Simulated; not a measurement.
# LaNbO4 (C2/c): the host for defect calculations

Aim: the runs on the perfect crystal LaNbO4 (C2/c) that a defect calculation needs first.

Program: an electronic-structure code. Level of theory: plane-wave PAW DFT, LDA; single point of the host's primitive cell on a dense mesh, in the first sound run; inputs show where later runs differ. Results are calculated unless marked as measured.

### 1. The structure

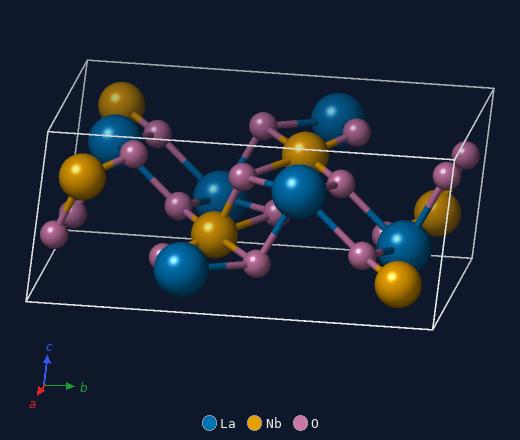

Start, viewed slightly off an axis; lanthanum blue, niobium orange, oxygen pink. This picture shows the conventional cell, with its axes. Some periodic images of atoms are drawn too.

### 2. Primitive cell on a dense mesh

A dense mesh gives the host's converged energy, against which the supercell's sampling is tested.

Input file dense/input.yaml:

```yaml
crystal:
  lattice:
    - [3.5788234939, -5.6333765763, 0.0346514914]
    - [3.5788234939, 5.6333765763, 0.0346514914]
    - [-3.2996858865, 0.0, 3.8901159633]
  atoms:
    - { symbol: La, position: [0.6314515969, 0.3685484031, 0.75] }
    - { symbol: La, position: [0.3685484031, 0.6314515969, 0.25] }
    - { symbol: Nb, position: [0.098126529, 0.901873471, 0.75] }
    - { symbol: Nb, position: [0.901873471, 0.098126529, 0.25] }
    - { symbol: O, position: [0.7984677505, 0.7375102985, 0.3019856857] }
    - { symbol: O, position: [0.2624897015, 0.2015322495, 0.1980143143] }
    - { symbol: O, position: [0.2015322495, 0.2624897015, 0.6980143143] }
    - { symbol: O, position: [0.7375102985, 0.7984677505, 0.8019856857] }
    - { symbol: O, position: [0.0562581493, 0.6451411214, 0.8380141612] }
    - { symbol: O, position: [0.3548588786, 0.9437418507, 0.6619858388] }
    - { symbol: O, position: [0.9437418507, 0.3548588786, 0.1619858388] }
    - { symbol: O, position: [0.6451411214, 0.0562581493, 0.3380141612] }
basis:
  ecutwfc: 420
  xc_grid: 2
hamiltonian:
  xc: lda
kpoints:
  mp_grid: { grid: [6, 6, 7] }
scf:
  occupations: { method: fermi_dirac, width: 0.01 }
  max_iter: 80
```

The run is started by

```console
$ dft run input.yaml --threads 4 --pin off --max-ram 7536MiB --backend cpu --events-out ev --progress --plain --runs-dir out
```

Numbers of over 12 decimals in the logs are rounded to 6 here.

What it wrote:

```text
Engine: dft, x86_64-unknown-linux-gnu
Pseudopotentials: kind: paw
Pseudopotential: La, paw, valence charge 11, recommended cutoff 420 eV (normal), La.paw
Pseudopotential: Nb, paw, valence charge 13, recommended cutoff 420 eV (normal), Nb.paw
Pseudopotential: O, paw, valence charge 6, recommended cutoff 420 eV (normal), O.paw
Functional definition: SPW92
  exchange = slater_x
  correlation = pw_c
Crystal: 12 atoms, lattice volume = 158.144 Å³
Basis set: ecut = 420 eV, 3079 PW (Γ), exchange–correlation on 90×90×72 points (8 copies of the dense FFT grid, shifted against one another)
Bands: 60, of which v1, the nominal top of the filled ones, is band 48 counted from 1 (47 counted from 0)
Symmetry: 4 space group operations
Space group: C2/c (ITA 15), of the structure as read, at distance tolerance 5.4e-5 Å
k-points: 76 of 252
Non-local potential: La, projectors of the file, l = 0: 3, l = 1: 2, l = 2: 2, l = 3: 3
Non-local potential: Nb, projectors of the file, l = 0: 3, l = 1: 2, l = 2: 2, l = 3: 1
Non-local potential: O, projectors of the file, l = 0: 2, l = 1: 2, l = 2: 1
PAW form: soft (Blöchl's): semilocal exchange-correlation on the pseudo side does not see the compensation charge
PAW frozen core: La, regenerated for the run's functional, and the local potential with it (the file was generated under x = pbe(κ = 0.804, μ = 0.219515), c = pbe(β = 0.066725))
PAW frozen core: Nb, regenerated for the run's functional, and the local potential with it (the file was generated under x = pbe(κ = 0.804, μ = 0.219515), c = pbe(β = 0.066725))
PAW frozen core: O, regenerated for the run's functional, and the local potential with it (the file was generated under x = pbe(κ = 0.804, μ = 0.219515), c = pbe(β = 0.066725))
PAW one-centre angular grid: La, 590 points (default); XC on 64 Gauss nodes
PAW one-centre angular grid: Nb, 590 points (default); XC on 64 Gauss nodes
PAW one-centre angular grid: O, 110 points (default); XC on 64 Gauss nodes
Initial density: superposition of atomic densities (neutral atoms: chi_scale 0, normalization atom), corrected by the library's trained network
Initial wavefunctions: pseudopotential atomic-orbital guess
Functional: x = slater, c = lda
SCF iter   1: F=—  HF=-25498.114178 eV  |F-HF|=—  |Δ(HF+E_count)|=         —  Δρ=1.76e-2  dr2=4.52e-1  ethr=1.77e-3  ⟨swp⟩=6.8  Hψ=18707  notcnv=0  defer=10
preconditioner: auto → Resta (q_TF=auto, 2.511 Å⁻¹)  ε∞=6.0  [insulator: Δε(μ)=3.322 eV  Ē_g=11.552 eV  σ=0.010 eV  W_gap=1.00  n_scr=36 (ndim 8)  ℏωp=25.7 eV  f_vac=0.027  D(μ)=0.00/eV (n_scr^D=0)  ε∞_Penn≈6.0]
SCF iter   2: F=—  HF=-25498.021245 eV  |F-HF|=—  |Δ(HF+E_count)|=   9.29e-2  Δρ=6.35e-3  dr2=4.35e-2  ethr=4.71e-4  ⟨swp⟩=2.6  Hψ=8515  notcnv=0  defer=579
SCF iter   3: F=—  HF=-25498.012808 eV  |F-HF|=—  |Δ(HF+E_count)|=   8.44e-3  Δρ=2.53e-3  dr2=6.34e-3  ethr=4.53e-5  ⟨swp⟩=2.6  Hψ=6930  notcnv=0  defer=199
automatic band count: iteration 3 solves 55 bands in place of 60: the levels show a gap, and the empty bands left out lie too high to hold charge; the band table lists the bands solved (type scf.n_extra_bands for more)
SCF iter   4: F=—  HF=-25498.011473 eV  |F-HF|=—  |Δ(HF+E_count)|=   1.33e-3  Δρ=8.20e-4  dr2=1.04e-3  ethr=6.61e-6  ⟨swp⟩=3.1  Hψ=7140  notcnv=0  defer=199
SCF iter   5: F=—  HF=-25498.011300 eV  |F-HF|=—  |Δ(HF+E_count)|=   1.74e-4  Δρ=2.84e-4  dr2=1.32e-4  ethr=1.08e-6  ⟨swp⟩=2.0  Hψ=6536  notcnv=0  defer=199
SCF iter   6: F=—  HF=-25498.011235 eV  |F-HF|=—  |Δ(HF+E_count)|=   6.41e-5  Δρ=7.99e-5  dr2=1.22e-5  ethr=1.38e-7  ⟨swp⟩=2.0  Hψ=7206  notcnv=0  defer=199
SCF iter   7: F=—  HF=-25498.011238 eV  |F-HF|=—  |Δ(HF+E_count)|=   2.43e-6  Δρ=1.41e-5  dr2=4.27e-7  ethr=1.27e-8  ⟨swp⟩=2.4  Hψ=6770  notcnv=0  defer=199
SCF iter   8: F=-25498.011238 eV  HF=-25498.011238 eV  |F-HF|=5.57e-9  |Δ(HF+E_count)|=   1.48e-7  Δρ=2.92e-6  dr2=1.92e-8  ethr=1.65e-10  ⟨swp⟩=3.0  Hψ=8589  notcnv=0
SCF 1 converged in 8 iterations: F = -25498.011238 eV  dr2 = 1.92e-8
  greatest PAW one-centre occupation: 0.998 electrons in one spin orbital (limit 2), on the Nb atom at site 3 (counted from 0), in its partial waves of l = 0
SCF converged after 8 iterations
Free energy (F): -25498.011238 eV
Harris-Foulkes:  -25498.011238 eV  (|F-HF|=5.57e-9)
Internal energy: -25498.011238 eV  (E = F + TS)
E sigma→0 (E₀):  -25498.011238 eV
Fermi energy:    11.151406 eV
--- Per-component energies (eV) ---
  E_band       = -312.641914
  E_kinetic    = 2576.615134
  E_local      = -5340.342126  (includes V_loc(G=0)·N_el)
  E_nonlocal   = 839.463632
  E_hartree    = 1866.388621
  E_xc         = -1210.038430
  E_vxc        = -1471.610522  (∫ρ·V_xc dr)
  E_paw        = -17594.080865  (= ΣΔE_a)
  E_vpaw       = -649.568258  (= ΣTr[D̂ρ^β])
  E_aug_tail   = 0.020102  (compensation charges beyond the density's cutoff)
  E_ewald      = -6638.309499
  E_core_change = 2.272193  (= ΣΔE_core)
  E_smearing   = -0.000000  (= −TS)
  E_closure    = 0.000000  (closes the sum)
  Σ components = -25498.011238   (vs F -25498.011238, Δ=0.00e0)
```

The job ended after 2.6 s (4 threads of AMD EPYC 9R45, shared host; peak memory 0.95 GiB; 9.7 s of CPU time).

### 3. Self-consistent run

This step: plane-wave PAW DFT, LDA; single point of the defect-free supercell, a test of its k-points.

System of this step: LaNbO4 (C2/c). Symmetry: C2/c, No. 15, monoclinic system. Conventional cell: a = 7.158 Å, b = 11.267 Å, c = 5.101 Å, α = 90.00°, β = 129.75°, γ = 90.00°. Nearest to La lie 8 O at 2.40 to 2.54 Å. Nearest to Nb lie 6 O at 1.85 to 2.34 Å. Nearest to O lie 2 Nb at 1.93 to 2.34 Å and 2 La at 2.45 to 2.54 Å. O has 1 Nb at 1.85 Å and 2 La at 2.40 to 2.46 Å nearest. Farther neighbours and most contacts between anions are not listed.

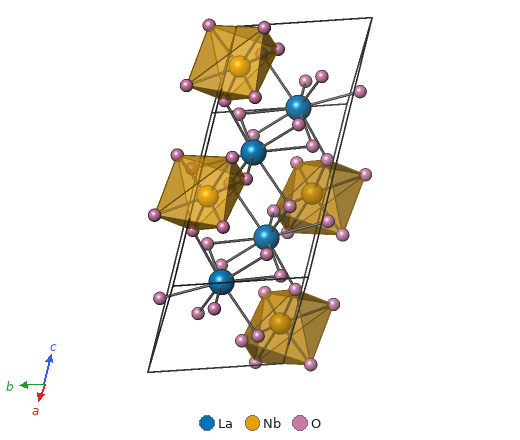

The cell of this step (lanthanum blue, niobium orange, oxygen pink). Some periodic images of atoms are drawn too.

Input file pristine.sampling/input.yaml:

```yaml
crystal:
  lattice:
    - [3.5788234939, -5.6333765763, 0.0346514914]
    - [3.5788234939, 5.6333765763, 0.0346514914]
    - [-6.599371773, 0.0, 7.7802319265]
  atoms:
    - { symbol: La, position: [0.6314515969, 0.3685484031, 0.375] }
    - { symbol: La, position: [0.3685484031, 0.6314515969, 0.125] }
    - { symbol: Nb, position: [0.098126529, 0.901873471, 0.375] }
    - { symbol: Nb, position: [0.901873471, 0.098126529, 0.125] }
    - { symbol: O, position: [0.7984677505, 0.7375102985, 0.1509928428] }
    - { symbol: O, position: [0.2624897015, 0.2015322495, 0.0990071572] }
    - { symbol: O, position: [0.2015322495, 0.2624897015, 0.3490071572] }
    - { symbol: O, position: [0.7375102985, 0.7984677505, 0.4009928428] }
    - { symbol: O, position: [0.0562581493, 0.6451411214, 0.4190070806] }
    - { symbol: O, position: [0.3548588786, 0.9437418507, 0.3309929194] }
    - { symbol: O, position: [0.9437418507, 0.3548588786, 0.0809929194] }
    - { symbol: O, position: [0.6451411214, 0.0562581493, 0.1690070806] }
    - { symbol: La, position: [0.6314515969, 0.3685484031, 0.875] }
    - { symbol: La, position: [0.3685484031, 0.6314515969, 0.625] }
    - { symbol: Nb, position: [0.098126529, 0.901873471, 0.875] }
    - { symbol: Nb, position: [0.901873471, 0.098126529, 0.625] }
    - { symbol: O, position: [0.7984677505, 0.7375102985, 0.6509928428] }
    - { symbol: O, position: [0.2624897015, 0.2015322495, 0.5990071572] }
    - { symbol: O, position: [0.2015322495, 0.2624897015, 0.8490071572] }
    - { symbol: O, position: [0.7375102985, 0.7984677505, 0.9009928428] }
    - { symbol: O, position: [0.0562581493, 0.6451411214, 0.9190070806] }
    - { symbol: O, position: [0.3548588786, 0.9437418507, 0.8309929194] }
    - { symbol: O, position: [0.9437418507, 0.3548588786, 0.5809929194] }
    - { symbol: O, position: [0.6451411214, 0.0562581493, 0.6690070806] }
basis:
  ecutwfc: 420
  xc_grid: 2
hamiltonian:
  xc: lda
kpoints:
  mp_grid: { grid: [1, 1, 1] }
scf:
  occupations: { method: fermi_dirac, width: 0.01 }
  max_iter: 80
```

What it wrote:

```text
[...]
Crystal: 24 atoms, lattice volume = 316.289 Å³
Basis set: ecut = 420 eV, 6147 PW (Γ), exchange–correlation on 90×90×144 points (8 copies of the dense FFT grid, shifted against one another)
Bands: 120, of which v1, the nominal top of the filled ones, is band 96 counted from 1 (95 counted from 0)
Symmetry: 8 space group operations
[...]
k-points: 1
[...]
SCF iter   1: F=—  HF=-50995.178396 eV  |F-HF|=—  |Δ(HF+E_count)|=         —  Δρ=1.66e-2  dr2=7.60e-1  ethr=1.77e-3  ⟨swp⟩=7.0  Hψ=505  notcnv=0
[...]
SCF iter   8: F=-50994.995444 eV  HF=-50994.995444 eV  |F-HF|=5.36e-9  |Δ(HF+E_count)|=   1.68e-7  Δρ=2.76e-6  dr2=2.84e-8  ethr=1.65e-10  ⟨swp⟩=3.0  Hψ=215  notcnv=0
SCF 1 converged in 8 iterations: F = -50994.995444 eV  dr2 = 2.84e-8
[...]
SCF converged after 8 iterations
Free energy (F): -50994.995444 eV
[...]
Internal energy: -50994.995444 eV  (E = F + TS)
E sigma→0 (E₀):  -50994.995444 eV
Fermi energy:    11.233946 eV
[...]
```

It took 0.45 s on 4 threads; peak memory 0.51 GiB; 1.3 s of CPU time.

Numbers from this step:

```
energy over dense mesh : 0.04279 eV/atom
```

[end of part 1 of 3]

[Logs are printed without paths, hosts, clocks, repeated set-up lines and the standing remarks that a program may print on its own settings, such as how far it seeks lower states.]

[Hosts, paths, dates, database ids (printed as entryN), source tags and the programs' standing remarks are cut or masked in the printed files.]

[Runs of the host that timed out are not shown.]

[For some hosts the program warned that the k-mesh of the response run may be too coarse for force constants and the static dielectric constant; such warnings are not always shown.]
